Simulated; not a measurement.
# NH (SMILES [NH]): UPBE0/3-21G

Aim: the vertical electron affinity of NH at UPBE0/3-21G, from 2 runs. 

The calculation is run with an electronic-structure code.

56 further runs of the same task are left out: 56 set aside as unsound or not needed.

**What is known from experiment.**

Q: What is the bond length?
A: The isotope-independent Born–Oppenheimer equilibrium distance is 103.606721 ± 0.000013 pm, derived from a Dunham analysis of rotational and ro-vibrational data for NH, ¹⁵NH, ND and ¹⁵ND [1].

Q: What are the rotational constants of ¹⁵ND?
A: Millimetre and submillimetre-wave spectroscopy of a discharge in ¹⁵N₂, D₂ and argon, in a cell cooled by liquid nitrogen, gives B₀ = 261083.4809 ± 0.0096 MHz and B₁ = 253597.797 ± 0.024 MHz, with 1σ statistical errors [1]. Zero-point motion places B₀ about 1.4 % below the equilibrium constant, as half the step from B₀ to B₁ shows.

Q: How large is the spin-spin splitting?
A: For ¹⁵ND in v = 0, the same spectra give the electron spin-spin parameter λ₀ = 27544.852 ± 0.022 MHz [1]; the zero-field splitting D is 2λ.

Q: What are the hyperfine constants?
A: In v = 0 of ¹⁵ND, the Fermi contact constants b_F are −26.519 ± 0.020 MHz for ¹⁵N and −10.062 ± 0.021 MHz for D, and the dipolar constants c are 95.154 ± 0.056 MHz and 14.236 ± 0.078 MHz [1]. The deuterium quadrupole coupling eQq is 0.271 ± 0.093 MHz [1], so its 1σ error is about a third of the value.

Q: Where does NH emit?
A: A peak at 336.0 nm in the optical emission of an Ar/H₂/N₂ hollow cathode discharge is attributed, with reference to earlier work, to the A ³Π–X ³Σ⁻ band [2]. It is the position of an emission band, not a vertical excitation energy.

Sources

[1] "The rotational spectrum of $^{15}$ND. Isotopic-independent Dunham-type analysis of the imidogen radical" (2018, arXiv:1811.02370)
[2] "Generation of Ammonia in a Pulsed Hollow Cathode Discharge Operated in an Ar/H2/N2 Gas Mixture Detected by Fourier Transform Infrared" (2024, doi:10.1021/acssuschemeng.4c08054)

The runs below aren't set against these values.

### 1 The structure to begin with

NH has 2 atoms, charge 0, and is taken as a triplet. SMILES: `[NH]`. Geometry: the measured bond length.

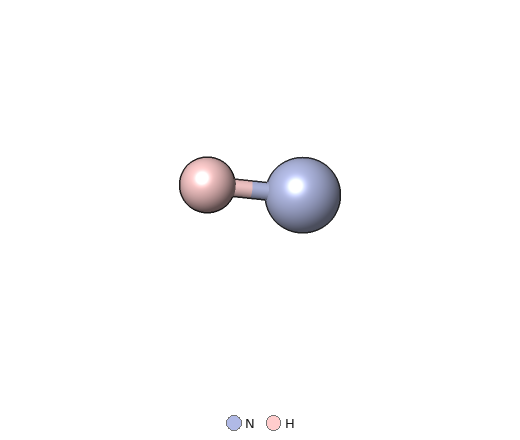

The structure, seen from a chosen angle (nitrogen light blue, hydrogen pink).

### 2 A single-point energy at UPBE0/3-21G

File molecule.yaml:

```yaml
crystal:
  periodic: [false, false, false]
  atoms:
    - {symbol: N, position_ang: [0.000000, 0.000000, 0.000000]}
    - {symbol: H, position_ang: [0.000000, 0.000000, 1.036210]}
basis:
  gaussian:
    orbitals: 3-21G.json
magnetization:
  spin_polarized: true
  initial_magnetization: 2
hamiltonian:
  xc: pbe0
accuracy: high
```

The basis set 3-21G is read from a file made from the Basis Set Exchange's data (not shown).

Run with:

```
dft run molecule.yaml --threads 1 --pin off --max-ram 2610MiB --events-out events.jsonl --progress --plain --runs-dir runs
```

Log:

```text
Warning: RAYON_NUM_THREADS=1 ignored (pool sized by the plan → 1); use --threads N
Functional definition: PBE0
  name "PBE0"
  parameter a = 0.25
  parameter kappa = 0.804
  parameter beta = 0.06672455060314922
  exchange = (1 - a)*pbe_x(kappa = kappa, mu = beta*pi^2/3) + a*exact_x
  correlation = pbe_c(beta = beta)
210 factors; integrals over basis functions are off by at most 6.8e-9 eV
mean field evaluation 1: about -1492.2274 eV, gradient 8.8e0 eV
mean field evaluation 2: about -1492.4051 eV, gradient 6.2e0 eV
mean field evaluation 4: about -1492.5664 eV, gradient 2.7e-1 eV
mean field evaluation 8: about -1492.5625 eV, gradient 2.7e-3 eV
mean field evaluation 16: about -1492.5625 eV, gradient 9.6e-9 eV
mean field -1492.56251913 eV, -54.8506608828 hartree, gradient 1.1e-8 eV, S^2 2.003931; 0 other end points of the search recorded, 0 dependent functions left out
reference -1492.56251980 eV, -54.8506609073 hartree; 5, 3 occupied and 6, 8 virtual orbitals, 210 factors
Total energy: -1492.56251980 eV, -54.8506609073 hartree
```

Run time: 0.42 s. Hardware: 1 thread of Arm Neoverse V1, shared host.

### 3 The doublet anion

File run.yaml:

```yaml
crystal:
  periodic: [false, false, false]
  atoms:
    - {symbol: N, position_ang: [0.000000, 0.000000, 0.000000]}
    - {symbol: H, position_ang: [0.000000, 0.000000, 1.036210]}
basis:
  gaussian: {orbitals: 3-21G.json}
hamiltonian: {xc: {name: PBE0}}
total_charge: -1
magnetization: {spin_polarized: true, initial_magnetization: 1}
accuracy: high
```

The basis set 3-21G is read from a file made from the Basis Set Exchange's data (not shown).

Run with:

```
dft run run.yaml --threads 1 --pin off --max-ram 2610MiB --events-out events.jsonl --progress --plain --runs-dir runs
```

Log, shortened:

```text
Warning: RAYON_NUM_THREADS=1 ignored (pool sized by the plan → 1); use --threads N
[... 7 set-up lines as earlier in the session ...]
210 factors; integrals over basis functions are off by at most 6.8e-9 eV
mean field evaluation 1: about -1489.9832 eV, gradient 6.4e0 eV
mean field evaluation 2: about -1490.1211 eV, gradient 3.8e0 eV
mean field evaluation 4: about -1490.1751 eV, gradient 6.9e-2 eV
mean field evaluation 8: about -1490.1730 eV, gradient 2.2e-3 eV
mean field evaluation 16: about -1490.1730 eV, gradient 3.5e-8 eV
mean field -1490.17300986 eV, -54.7628480369 hartree, gradient 3.5e-8 eV, S^2 0.751068; 0 other end points of the search recorded, 0 dependent functions left out
reference -1490.17301051 eV, -54.7628480609 hartree; 5, 4 occupied and 6, 7 virtual orbitals, 210 factors
Total energy: -1490.17301051 eV, -54.7628480609 hartree
```

Run time: 0.44 s. Hardware: 1 thread of Arm Neoverse V1, shared host.

### 4 Results

Level: UPBE0/3-21G.

```
                                         quantity         value
                         triplet NH: total energy  -54.85066 Eh
                                 triplet NH: ⟨S²⟩         2.004
                      doublet anion: total energy  -54.76285 Eh
                              doublet anion: ⟨S²⟩         0.751
vertical electron affinity (to the doublet anion)     -2.390 eV
```

The anion lies 2.39 eV (55 kcal/mol) above the neutral: the electron isn't bound at this level, and such a value depends on the basis. Without diffuse functions anions come out too high.
